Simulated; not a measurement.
# BN+ (doublet): from Hartree-Fock to the top rungs at distance B1–N2 = 2.609 Å, cc-pVDZ

How much of the correlation energy of BN+ (doublet) does each wave-function method recover here?

Program: an electronic-structure code, Gaussian basis. Level of theory: cc-pVDZ, core rule «outside noble gas», up to 2 orbitals frozen. These are calculated values, not measurements.

To be run: UHF; CCSD(T) on ROHF; CCSD(T) on UHF; BCCD(T) on ROHF; CISD; CCSDT(Q) on ROHF; CCSDT(Q) on UHF; CASSCF and MRCISD+Q, 3 electrons in 3 orbitals; CASSCF and NEVPT2, 3 electrons in 3 orbitals; CASSCF and MRCISD+Q, 7 electrons in 8 orbitals; CASSCF and NEVPT2, 7 electrons in 8 orbitals; Full CI.

24 further runs of the same task are left out: 20 that didn't finish, 4 set aside as unsound or not needed.

### Step 1. The geometry

The geometry derives from a PBE0/def2-TZVP stationary point (not a proven minimum). One bond is set to the value named and the two fragments are kept rigid.

2 atoms, charge 1, spin multiplicity 2.

Atoms are counted from 1 here; the program's logs count them from 0.

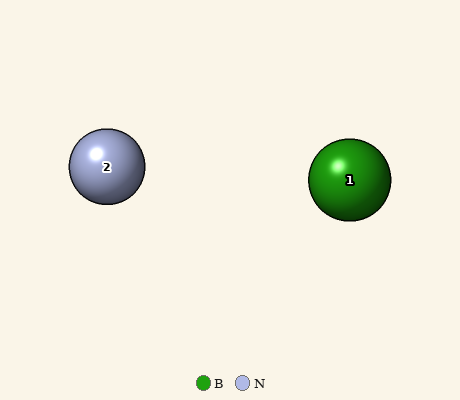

The structure; boron green, nitrogen light blue; atoms are numbered from 1 in the order of the file.

In the tables R marks a restricted open-shell determinant and U an unrestricted one; 'pair' is the active space of 3 electrons in 3 orbitals; 'valence' is the active space of 7 electrons in 8 orbitals; energies count from the table's Hartree-Fock row.

### Step 2. UHF

in.yaml

```yaml
crystal:
  periodic: [false, false, false]
  atoms:
    - {symbol: B, position_ang: [0.000000, 0.000000, 0.000000]}
    - {symbol: N, position_ang: [0.000000, 0.000000, 2.609000]}
basis:
  gaussian: {orbitals: cc-pVDZ}
total_charge: 1
magnetization: {spin_polarized: true, initial_magnetization: 1}
hamiltonian: {xc: hf}
output: {orbitals: {seedname: orbitals}}
```

Started as:

```bash
dft run in.yaml --threads 1 --pin off --events-out ev --progress --plain --max-ram 2393MiB
```

Standard output:

```text
Functional definition: HF
  name "HF"
  cite "Fock, Z. Phys. 61, 126 (1930) doi:10.1007/BF01340294"
  parent pbe
  exchange = exact_x
  correlation = 0
269 factors; integrals over basis functions are off by at most 5.7e-4 eV
mean field evaluation 1: about -2130.0865 eV, gradient 2.5e1 eV
mean field evaluation 2: about -2130.0874 eV, gradient 2.5e1 eV
mean field evaluation 4: about -2135.3957 eV, gradient 2.3e0 eV
mean field evaluation 8: about -2135.5224 eV, gradient 4.4e-2 eV
mean field evaluation 16: about -2135.5220 eV, gradient 2.5e-2 eV
mean field evaluation 32: about -2135.5446 eV, gradient 7.2e-1 eV
mean field evaluation 64: about -2138.0050 eV, gradient 1.3e-1 eV
mean field evaluation 96: about -2137.8147 eV, gradient 3.6e0 eV
mean field evaluation 128: about -2131.2297 eV, gradient 1.2e1 eV
mean field evaluation 160: about -2132.4482 eV, gradient 1.3e1 eV
mean field evaluation 192: about -2134.7326 eV, gradient 4.2e0 eV
mean field evaluation 224: about -2135.5185 eV, gradient 2.3e-1 eV
mean field -2138.09960921 eV, -78.5737113825 hartree, gradient 4.5e-6 eV, S^2 1.861533; 8 other end points of the search recorded, 0 dependent functions left out
reference -2138.09960921 eV, -78.5737113825 hartree; 6, 5 occupied and 22, 23 virtual orbitals, 269 factors
Total energy: -2138.09960921 eV, -78.5737113825 hartree
```

It took 0.66 s on 1 thread of Arm Neoverse V1, shared host.

From the report: ⟨S²⟩ of the determinant 1.862 (pure doublet: 0.75). The determinant is far from a pure spin state, so its energy mixes those of several spin states (harmless only where they are near-degenerate, as at dissociation).

### Step 3. CCSD(T) on ROHF

in.yaml

```yaml
crystal:
  periodic: [false, false, false]
  atoms:
    - {symbol: B, position_ang: [0.000000, 0.000000, 0.000000]}
    - {symbol: N, position_ang: [0.000000, 0.000000, 2.609000]}
basis:
  gaussian: {orbitals: cc-pVDZ}
total_charge: 1
magnetization: {spin_polarized: false, initial_magnetization: 1}
correlation: {method: ccsd_t, electrons: outside_noble_gas}
```

The command is unchanged.

Standard output, cut to the lines that bear on the results:

```text
Functional definition: HF
  name "HF"
  cite "Fock, Z. Phys. 61, 126 (1930) doi:10.1007/BF01340294"
  parent pbe
[...]
269 factors; integrals over basis functions are off by at most 5.7e-4 eV
[...]
mean field -2136.24480596 eV, -78.5055486204 hartree, gradient 1.9e-6 eV, S^2 0.750000; 18 other end points of the search recorded, 0 dependent functions left out
[...]
determinant -2136.24480596 eV, -78.5055486204 hartree, with singles and doubles -2141.05056851 eV, -78.6821571365 hartree
determinant -2135.74639988 eV, -78.4872325346 hartree, with singles and doubles -2140.48203177 eV, -78.6612637969 hartree
determinant -2135.42191514 eV, -78.4753079403 hartree, with singles and doubles -2140.15097434 eV, -78.6490976606 hartree
determinant -2130.83133176 eV, -78.3066071129 hartree, with singles and doubles -2136.29455668 eV, -78.5073769254 hartree
unrestricted determinant -2138.09960921 eV, -78.5737113825 hartree, S^2 1.8615
2 core orbitals not correlated: weight in the atoms' cores, before any rotation towards them, 1.000 or more for the frozen orbitals, at most 0.000 for the correlated occupied ones
reference -2136.24480596 eV, -78.5055486204 hartree; 4, 3 occupied and 22, 23 virtual orbitals, 269 factors
second order -3.32143072 eV of doubles, -0.07348484 eV of singles
cycle   1  -4.80992412 eV  change   -4.2e-3 eV  update   7.8e-3
[...]
cycle  15  -4.84442527 eV  change    4.7e-6 eV  update   7.5e-6
perturbative correction -0.12541795 eV, -0.0046090247 hartree
Total energy: -2141.21464919 eV, -78.6881869902 hartree
```

Wall time 2.1 s (1 thread of Arm Neoverse V1, shared host).

From the report: correlation -4.9698 eV; T1 0.026; largest double amplitude 0.18.

### Step 4. CCSD(T) on UHF

Changes to in.yaml since step 3:

```diff
@@ -8,3 +8,3 @@
 total_charge: 1
-magnetization: {spin_polarized: false, initial_magnetization: 1}
+magnetization: {spin_polarized: true, initial_magnetization: 1}
 correlation: {method: ccsd_t, electrons: outside_noble_gas}
```

Same command.

Standard output, cut to the lines that bear on the results:

```text
Functional definition: HF
  name "HF"
  cite "Fock, Z. Phys. 61, 126 (1930) doi:10.1007/BF01340294"
  parent pbe
[...]
269 factors; integrals over basis functions are off by at most 5.7e-4 eV
[...]
mean field -2138.09960921 eV, -78.5737113825 hartree, gradient 1.6e-6 eV, S^2 1.861532; 25 other end points of the search recorded, 0 dependent functions left out
determinant -2138.09960921 eV, -78.5737113825 hartree, with singles and doubles -2142.35311725 eV, -78.7300249199 hartree
determinant -2138.00515024 eV, -78.5702400795 hartree, with singles and doubles -2142.30864220 eV, -78.7283904917 hartree
determinant -2136.72177501 eV, -78.5230769094 hartree, with singles and doubles -2139.44907132 eV, -78.6233032005 hartree
determinant -2136.53535212 eV, -78.5162259947 hartree, with singles and doubles -2139.39592695 eV, -78.6213501809 hartree
[...]
determinant -2134.95670899 eV, -78.4582119296 hartree, with singles and doubles -2137.88429968 eV, -78.5657989033 hartree
determinant -2138.09960921 eV, -78.5737113825 hartree, with singles and doubles -2142.65025346 eV, -78.7409444741 hartree
determinant -2138.00515024 eV, -78.5702400795 hartree, with singles and doubles -2142.65839466 eV, -78.7412436579 hartree
2 core orbitals not correlated: weight in the atoms' cores, before any rotation towards them, 1.000 or more for the frozen orbitals, at most 0.000 for the correlated occupied ones
reference -2138.09960921 eV, -78.5737113825 hartree; 4, 3 occupied and 22, 23 virtual orbitals, 269 factors
second order -2.67949949 eV of doubles, -0.00000000 eV of singles
cycle   1  -4.55064288 eV  change    1.4e-6 eV  update   5.0e-6
perturbative correction -0.50023931 eV, -0.0183834556 hartree
WARN: the results are in doubt because among natural orbitals the method converges to other amplitudes
Total energy: -2143.15049140 eV, -78.7593278793 hartree
In doubt: among natural orbitals the method converges to other amplitudes
```

Run time: 3.2 s. Hardware: 1 thread of Arm Neoverse V1, shared host.

From the report: ⟨S²⟩ of the determinant 1.862 (pure doublet: 0.75); correlation -5.0509 eV; T1 0.040; largest double amplitude 0.32. The determinant is far from a pure spin state, so its energy mixes those of several spin states (harmless only where they are near-degenerate, as at dissociation). The program marks this result as in doubt; its last lines say why.

### Step 5. BCCD(T) on ROHF

Changes to in.yaml since step 4:

```diff
@@ -8,3 +8,3 @@
 total_charge: 1
-magnetization: {spin_polarized: true, initial_magnetization: 1}
-correlation: {method: ccsd_t, electrons: outside_noble_gas}
+magnetization: {spin_polarized: false, initial_magnetization: 1}
+correlation: {method: bccd_t, electrons: outside_noble_gas}
```

The command is unchanged.

Standard output, cut to the lines that bear on the results:

```text
Functional definition: HF
  name "HF"
  cite "Fock, Z. Phys. 61, 126 (1930) doi:10.1007/BF01340294"
  parent pbe
[...]
269 factors; integrals over basis functions are off by at most 5.7e-4 eV
[...]
mean field -2136.24480596 eV, -78.5055486204 hartree, gradient 1.9e-6 eV, S^2 0.750000; 18 other end points of the search recorded, 0 dependent functions left out
[...]
determinant -2136.24480596 eV, -78.5055486204 hartree, with singles and doubles -2141.05056851 eV, -78.6821571365 hartree
determinant -2135.74639988 eV, -78.4872325346 hartree, with singles and doubles -2140.48203177 eV, -78.6612637969 hartree
determinant -2135.42191514 eV, -78.4753079403 hartree, with singles and doubles -2140.15097434 eV, -78.6490976606 hartree
determinant -2130.83133176 eV, -78.3066071129 hartree, with singles and doubles -2136.29455668 eV, -78.5073769254 hartree
unrestricted determinant -2138.09960921 eV, -78.5737113825 hartree, S^2 1.8615
2 core orbitals not correlated: weight in the atoms' cores, before any rotation towards them, 1.000 or more for the frozen orbitals, at most 0.000 for the correlated occupied ones
reference -2136.24480596 eV, -78.5055486204 hartree; 4, 3 occupied and 22, 23 virtual orbitals, 269 factors
second order -3.32143072 eV of doubles, -0.07348484 eV of singles
cycle   1  -4.81080338 eV  change   -5.0e-3 eV  update   1.2e-2
[...]
cycle  16  -4.83967929 eV  change    4.8e-6 eV  update   6.4e-6
perturbative correction -0.12892588 eV, -0.0047379387 hartree
Total energy: -2141.21341113 eV, -78.6881414926 hartree
```

Wall time 2.5 s (1 thread of Arm Neoverse V1, shared host).

From the report: correlation -4.9686 eV; largest double amplitude 0.15.

### Step 6. CISD

Changes to in.yaml since step 5:

```diff
@@ -9,2 +9,2 @@
 magnetization: {spin_polarized: false, initial_magnetization: 1}
-correlation: {method: bccd_t, electrons: outside_noble_gas}
+correlation: {active_space: {ras: {orbitals: [3, 1, 22], electrons: 7, max_holes: 2, max_particles: 2}, fixed_orbitals: true}}
```

Launched as before.

Standard output, cut to the lines that bear on the results:

```text
Functional definition: HF
  name "HF"
  cite "Fock, Z. Phys. 61, 126 (1930) doi:10.1007/BF01340294"
  parent pbe
[...]
269 factors; integrals over basis functions are off by at most 5.7e-4 eV
[...]
mean field -2136.24480596 eV, -78.5055486204 hartree, gradient 1.9e-6 eV, S^2 0.750000; 18 other end points of the search recorded, 0 dependent functions left out
reference -2136.24480596 eV, -78.5055486204 hartree; 6, 5 occupied and 22, 23 virtual orbitals, 269 factors
state -2140.70702274 eV, -78.6695320623 hartree
Total energy: -2140.70702274 eV, -78.6695320623 hartree
```

It took 1.1 s on 1 thread of Arm Neoverse V1, shared host.

From the report: 3,342 determinants.

### Step 7. CCSDT(Q) on ROHF

Changes to in.yaml since step 6:

```diff
@@ -9,2 +9,2 @@
 magnetization: {spin_polarized: false, initial_magnetization: 1}
-correlation: {active_space: {ras: {orbitals: [3, 1, 22], electrons: 7, max_holes: 2, max_particles: 2}, fixed_orbitals: true}}
+correlation: {method: ccsdt_q, electrons: outside_noble_gas}
```

Launched as before.

Standard output, cut to the lines that bear on the results:

```text
Functional definition: HF
  name "HF"
  cite "Fock, Z. Phys. 61, 126 (1930) doi:10.1007/BF01340294"
  parent pbe
[...]
475 factors; integrals over basis functions are off by at most 2.3e-7 eV
[...]
mean field -2136.24481010 eV, -78.5055487725 hartree, gradient 1.9e-6 eV, S^2 0.750000; 17 other end points of the search recorded, 0 dependent functions left out
[...]
determinant -2136.24481010 eV, -78.5055487725 hartree, with singles and doubles -2141.05057346 eV, -78.6821573184 hartree
determinant -2135.74640744 eV, -78.4872328125 hartree, with singles and doubles -2140.48203939 eV, -78.6612640768 hartree
determinant -2135.42192529 eV, -78.4753083135 hartree, with singles and doubles -2140.15098486 eV, -78.6490980472 hartree
determinant -2130.83135687 eV, -78.3066080355 hartree, with singles and doubles -2136.29458081 eV, -78.5073778122 hartree
unrestricted determinant -2138.09962051 eV, -78.5737117978 hartree, S^2 1.8615
2 core orbitals not correlated: weight in the atoms' cores, before any rotation towards them, 1.000 or more for the frozen orbitals, at most 0.000 for the correlated occupied ones
reference -2136.24481010 eV, -78.5055487725 hartree; 4, 3 occupied and 22, 23 virtual orbitals, 475 factors
second order -3.32143684 eV of doubles, -0.07348478 eV of singles
cycle   1  -4.19922535 eV  change   -8.0e-1 eV  update   9.7e-2
[...]
cycle   6  -5.04279793 eV  change    1.5e-7 eV  update   1.3e-7
perturbative correction -0.01432424 eV, -0.0005264062 hartree
Total energy: -2141.30193228 eV, -78.6913945846 hartree
```

Wall time 17 s (1 thread of Arm Neoverse V1, shared host).

From the report: correlation -5.0571 eV; T1 0.026; largest double amplitude 0.31.

### Step 8. CCSDT(Q) on UHF

Changes to in.yaml since step 7:

```diff
@@ -8,3 +8,3 @@
 total_charge: 1
-magnetization: {spin_polarized: false, initial_magnetization: 1}
+magnetization: {spin_polarized: true, initial_magnetization: 1}
 correlation: {method: ccsdt_q, electrons: outside_noble_gas}
```

The command is unchanged.

Standard output, cut to the lines that bear on the results:

```text
Functional definition: HF
  name "HF"
  cite "Fock, Z. Phys. 61, 126 (1930) doi:10.1007/BF01340294"
  parent pbe
[...]
475 factors; integrals over basis functions are off by at most 2.3e-7 eV
[...]
mean field -2138.09962051 eV, -78.5737117978 hartree, gradient 1.6e-6 eV, S^2 1.861536; 25 other end points of the search recorded, 0 dependent functions left out
determinant -2138.09962051 eV, -78.5737117978 hartree, with singles and doubles -2142.35312249 eV, -78.7300251126 hartree
determinant -2138.00515907 eV, -78.5702404038 hartree, with singles and doubles -2142.30864826 eV, -78.7283907148 hartree
determinant -2136.72178503 eV, -78.5230772777 hartree, with singles and doubles -2139.44907731 eV, -78.6233034206 hartree
determinant -2136.53536264 eV, -78.5162263812 hartree, with singles and doubles -2139.39592785 eV, -78.6213502138 hartree
[...]
determinant -2134.95672483 eV, -78.4582125119 hartree, with singles and doubles -2137.88431375 eV, -78.5657994203 hartree
determinant -2138.09962051 eV, -78.5737117978 hartree, with singles and doubles -2142.65025914 eV, -78.7409446830 hartree
determinant -2138.00515907 eV, -78.5702404038 hartree, with singles and doubles -2142.65837392 eV, -78.7412428956 hartree
2 core orbitals not correlated: weight in the atoms' cores, before any rotation towards them, 1.000 or more for the frozen orbitals, at most 0.000 for the correlated occupied ones
reference -2138.09962051 eV, -78.5737117978 hartree; 4, 3 occupied and 22, 23 virtual orbitals, 475 factors
second order -2.67949551 eV of doubles, -0.00000000 eV of singles
cycle   1  -3.40100964 eV  change   -7.2e-1 eV  update   8.9e-2
[...]
cycle  38  -5.47985301 eV  change   -3.8e-8 eV  update   4.5e-7
perturbative correction -0.19132982 eV, -0.0070312413 hartree
WARN: the results are in doubt because among natural orbitals full CI differs from the method by +2.666 eV
Total energy: -2143.77080334 eV, -78.7821239228 hartree
In doubt: among natural orbitals full CI differs from the method by +2.666 eV
```

Run time: 8 s. Hardware: 1 thread of Arm Neoverse V1, shared host.

From the report: ⟨S²⟩ of the determinant 1.862 (pure doublet: 0.75); correlation -5.6712 eV; T1 0.048; largest double amplitude 0.69. The determinant is far from a pure spin state, so its energy mixes those of several spin states (harmless only where they are near-degenerate, as at dissociation). Mind the lines of doubt at the end of the log.

### Step 9. CASSCF and MRCISD+Q, 3 electrons in 3 orbitals

in.yaml

```yaml
crystal:
  periodic: [false, false, false]
  atoms:
    - {symbol: B, position_ang: [0.000000, 0.000000, 0.000000]}
    - {symbol: N, position_ang: [0.000000, 0.000000, 2.609000]}
basis:
  gaussian: {orbitals: cc-pVDZ}
total_charge: 1
magnetization: {spin_polarized: false, initial_magnetization: 1}
correlation: {method: fic_mrcisd_q, electrons: outside_noble_gas, active_space: {window: {electrons: 3, orbitals: 3}}}
```

The command is unchanged.

Standard output, cut to the lines that bear on the results:

```text
Functional definition: HF
  name "HF"
  cite "Fock, Z. Phys. 61, 126 (1930) doi:10.1007/BF01340294"
  parent pbe
[...]
269 factors; integrals over basis functions are off by at most 5.7e-4 eV
[...]
mean field -2136.24480596 eV, -78.5055486204 hartree, gradient 1.9e-6 eV, S^2 0.750000; 18 other end points of the search recorded, 0 dependent functions left out
reference -2136.24480596 eV, -78.5055486204 hartree; 6, 5 occupied and 22, 23 virtual orbitals, 269 factors
state -2136.89150829 eV, -78.5293144926 hartree
contracted CI cycle   1: correlation 0.00000000 eV, 0.0000000000 hartree, residual 1.58e1 eV
contracted CI cycle   2: correlation -3.57139341 eV, -0.1312462871 hartree, residual 3.10e0 eV
contracted CI cycle   3: correlation -3.81982845 eV, -0.1403761065 hartree, residual 1.58e0 eV
contracted CI cycle   4: correlation -3.87946254 eV, -0.1425676188 hartree, residual 7.24e-1 eV
[...]
contracted CI cycle   9: correlation -4.11685929 eV, -0.1512917885 hartree, residual 1.24e-2 eV
contracted CI cycle  10: correlation -4.11686358 eV, -0.1512919459 hartree, residual 5.94e-3 eV
contracted CI cycle  11: correlation -4.11686434 eV, -0.1512919739 hartree, residual 2.30e-3 eV
contracted CI cycle  12: correlation -4.11686443 eV, -0.1512919774 hartree, residual 8.40e-4 eV
contracted CI cycle  13: correlation -4.11686445 eV, -0.1512919779 hartree, residual 3.03e-4 eV
state -2136.81007298 eV, -78.5263218002 hartree; corrected -2141.37920355 eV, -78.6942342514 hartree
state -2136.81007298 eV, -78.5263218002 hartree; corrected -2141.37920355 eV, -78.6942342514 hartree
the orbitals are reached from a further start. From the first start the search ends at -2136.89094936 eV, -78.5292939522 hartree
WARN: the results are in doubt because another end's mean lies 0.081 eV lower, and its corrected mean 0.138 eV higher
Total energy: -2141.37920355 eV, -78.6942342514 hartree
In doubt: another end's mean lies 0.081 eV lower, and its corrected mean 0.138 eV higher
```

Run time: 2 s. Hardware: 1 thread of Arm Neoverse V1, shared host.

From the report: 9 determinants; active occupations 1.39, 1.00, 0.61. The program marks this result as in doubt; its last lines say why.

### Step 10. CASSCF and NEVPT2, 3 electrons in 3 orbitals

Changes to in.yaml since step 9:

```diff
@@ -9,2 +9,2 @@
 magnetization: {spin_polarized: false, initial_magnetization: 1}
-correlation: {method: fic_mrcisd_q, electrons: outside_noble_gas, active_space: {window: {electrons: 3, orbitals: 3}}}
+correlation: {method: sc_nevpt2, electrons: outside_noble_gas, active_space: {window: {electrons: 3, orbitals: 3}}}
```

Launched as before.

Standard output, cut to the lines that bear on the results:

```text
Functional definition: HF
  name "HF"
  cite "Fock, Z. Phys. 61, 126 (1930) doi:10.1007/BF01340294"
  parent pbe
[...]
269 factors; integrals over basis functions are off by at most 5.7e-4 eV
[...]
mean field -2136.24480596 eV, -78.5055486204 hartree, gradient 1.9e-6 eV, S^2 0.750000; 18 other end points of the search recorded, 0 dependent functions left out
reference -2136.24480596 eV, -78.5055486204 hartree; 6, 5 occupied and 22, 23 virtual orbitals, 269 factors
state -2136.89150829 eV, -78.5293144926 hartree
state -2136.89150829 eV, -78.5293144926 hartree; corrected -2139.76573966 eV, -78.6349405472 hartree
state -2136.81007298 eV, -78.5263218002 hartree
state -2136.81007298 eV, -78.5263218002 hartree; corrected -2140.01618133 eV, -78.6441441088 hartree
state -2136.81007298 eV, -78.5263218002 hartree; corrected -2140.01618133 eV, -78.6441441088 hartree
the orbitals are reached from a further start. From the first start the search ends at -2136.89094936 eV, -78.5292939522 hartree
WARN: the results are in doubt because another end's mean lies 0.081 eV lower, and its corrected mean 0.250 eV higher
Total energy: -2140.01618133 eV, -78.6441441088 hartree
In doubt: another end's mean lies 0.081 eV lower, and its corrected mean 0.250 eV higher
```

Run time: 1.8 s. Hardware: 1 thread of Arm Neoverse V1, shared host.

From the report: 9 determinants; active occupations 1.39, 1.00, 0.61. The program marks this result as in doubt; its last lines say why.

(Part 1 of 2 ends here.)
